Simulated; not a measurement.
**Atomic calculation for Cs⁴⁺**

- system: the caesium ion Cs⁴⁺ in the configuration [Kr] 4d10 5s2 5p3 (high spin).
- method: scalar-relativistic Kohn-Sham, PBE, spin-polarised, spherical densities, finite nucleus (the in-house radial solver)

### Log
```
1s      1   1.0000       -1317.14422233
2s      1   1.0000        -207.97507665
2p      1   3.0000        -186.74086313
3s      1   1.0000         -44.51223428
3p      1   3.0000         -37.67761750
3d      1   5.0000         -27.64383758
4s      1   1.0000          -9.69112901
4p      1   3.0000          -7.50371611
4d      1   5.0000          -4.31771191
5s      1   1.0000          -2.47013290
5p      1   3.0000          -1.91699823
1s      2   1.0000       -1317.13785841
2s      2   1.0000        -207.97205347
2p      2   3.0000        -186.73552270
3s      2   1.0000         -44.50682823
3p      2   3.0000         -37.67141723
3d      2   5.0000         -27.63788721
4s      2   1.0000          -9.67820366
4p      2   3.0000          -7.49008551
4d      2   5.0000          -4.29787702
5s      2   1.0000          -2.35994235
5p      2   0.0000          -1.80252536
Etot -7782.795860614021
Ekin 8199.706605291354
Encl -18752.744552815187
Eh 2960.953540551305
Exc -190.71145364149322
err 5.380224910293704e-09
it 14
```

### Orbitals

```tsv
orbital	occupation	energy (eV)	⟨r⟩ (bohr)	outer maximum (bohr)
1s up	1	−35841.3	0.02611	0.0168
1s down	1	−35841.1	0.02611	0.0168
2s up	1	−5659.3	0.1121	0.0949
2s down	1	−5659.2	0.1121	0.0949
2p up	3	−5081.5	0.09821	0.0762
2p down	3	−5081.3	0.09821	0.0762
3s up	1	−1211.2	0.2990	0.272
3s down	1	−1211.1	0.2990	0.273
3p up	3	−1025.3	0.2970	0.267
3p down	3	−1025.1	0.2970	0.267
3d up	5	−752.227	0.2735	0.220
3d down	5	−752.065	0.2735	0.220
4s up	1	−263.709	0.6942	0.642
4s down	1	−263.357	0.6940	0.642
4p up	3	−204.187	0.7386	0.672
4p down	3	−203.816	0.7378	0.673
4d up	5	−117.491	0.8335	0.720
4d down	5	−116.951	0.8292	0.720
5s up	1	−67.216	1.641	1.51
5s down	1	−64.217	1.634	1.49
5p up	3	−52.164	1.849	1.69
5p down	0	−49.049	1.858	1.68
```

### Slater integrals of the outer shells (hartree)

| integral | value |
| --- | --- |
| F0(5p,5p) | 0.4862 |
| F2(5p,5p) | 0.2662 |
| F0(5p,5s) | 0.5133 |
| G1(5p,5s) | 0.3483 |
| F0(5p,4d) | 0.5999 |
| F2(5p,4d) | 0.1799 |
| G1(5p,4d) | 0.0550 |
| G3(5p,4d) | 0.0528 |
| F0(5p,4p) | 0.6090 |
| F2(5p,4p) | 0.1607 |
| G0(5p,4p) | 0.0323 |
| G2(5p,4p) | 0.0419 |
| F0(5s,5s) | 0.5477 |
| F0(5s,4d) | 0.6636 |
| G2(5s,4d) | 0.0805 |
| F0(5s,4p) | 0.6753 |
| G1(5s,4p) | 0.0516 |
| F0(4d,4d) | 1.0815 |
| F2(4d,4d) | 0.5498 |
| F4(4d,4d) | 0.3665 |

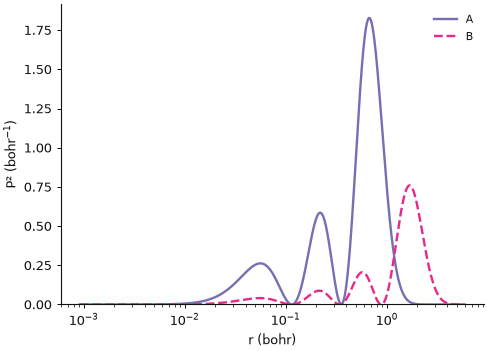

The radial probability densities P² of 5p up and 4p up. A is 4p up; B is 5p up. 4p up: outer maximum at 0.672 bohr, ⟨r⟩ = 0.739 bohr, 2 nodes, eigenvalue −204.2 eV; 5p up: outer maximum at 1.69 bohr, ⟨r⟩ = 1.85 bohr, 3 nodes, eigenvalue −52.2 eV.

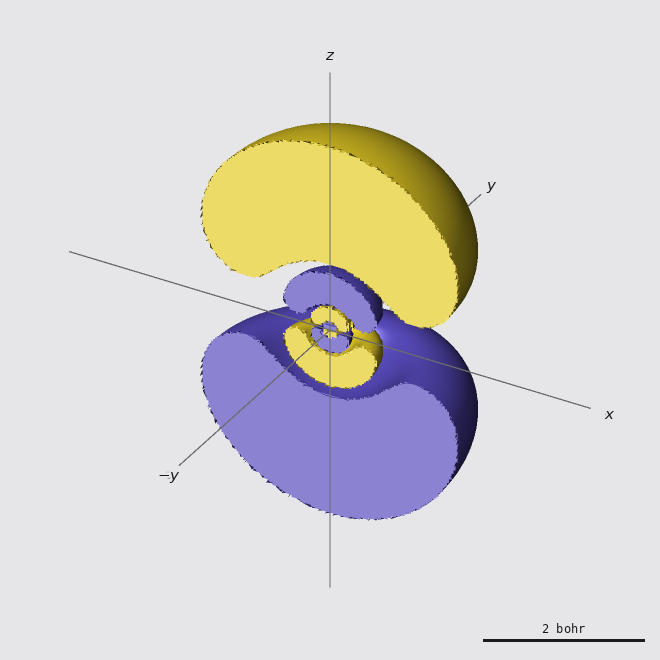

One occupied orbital of up spin is shown. The surface of constant |ψ| that holds about 80 % of the electron is drawn, yellow where ψ is positive and blue where it is negative, with the half in front of the xz plane cut away and the cut face painted. The radial function comes from the spherical calculation and is multiplied by a real spherical harmonic; the overall sign is chosen so that the largest lobe of P(r) is positive; at the scalar-relativistic level it is the large component. It is 5p(z) of up spin. It has the nodal plane xy and 3 radial nodes, at r = 0.114, 0.342 and 0.884 bohr. The outermost maximum of P² lies at 1.69 bohr, ⟨r⟩ = 1.85 bohr, 90 % of the charge lies within 2.64 bohr, and the eigenvalue is −52.2 eV, with 3 electrons in the shell for this spin.

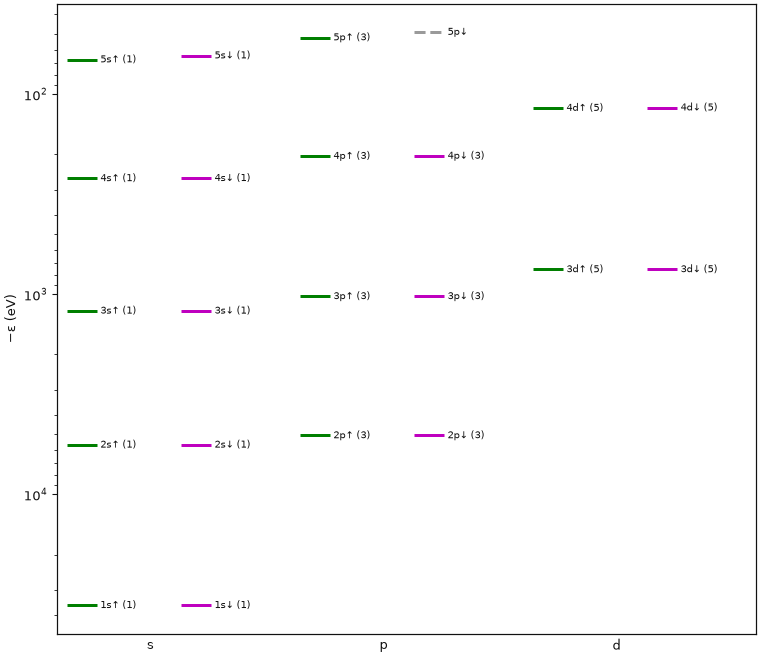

The occupied levels and a few empty ones, on a logarithmic scale of binding energy, are drawn by angular momentum (occupations in brackets, up spins at the left of each column and down spins at the right, empty levels dashed). The highest occupied level is 5p up at −52.2 eV. The highest 7 occupied levels, from the top down, are 5p up (−52.2 eV), 5s down (−64.2 eV), 5s up (−67.2 eV), 4d down (−117.0 eV), 4d up (−117.5 eV), 4p down (−203.8 eV), 4p up (−204.2 eV). The lowest empty level drawn is 5p down at −49.0 eV. The largest exchange splitting (down less up) among the shells drawn in both spins is that of 5p, 3.11 eV.

### The input
```
Z 55
configuration [Kr] 4d10 5s2 5p3
relativity scalar-relativistic
functional pbe,pbe
spin polarised
nucleus finite rms 4.8041 fm
c 137.035999084
```

Energies in input and log are in hartree, lengths in bohr (the nuclear radius in fm).

### Key numbers

```
                       quantity                      value
                        outcome                  converged
                   total energy         −7782.7959 hartree
                 kinetic energy          8199.7066 hartree
        electron–nucleus energy        −18752.7446 hartree
                 Hartree energy          2960.9535 hartree
    exchange–correlation energy        −190.711454 hartree
radius at density 0.001 e/bohr³                  3.41 bohr
                 SCF iterations                         14
                       hardware  1 CPU thread, shared host
```

The run behind this took 0.2 s (wall time) on one thread (processor not recorded).
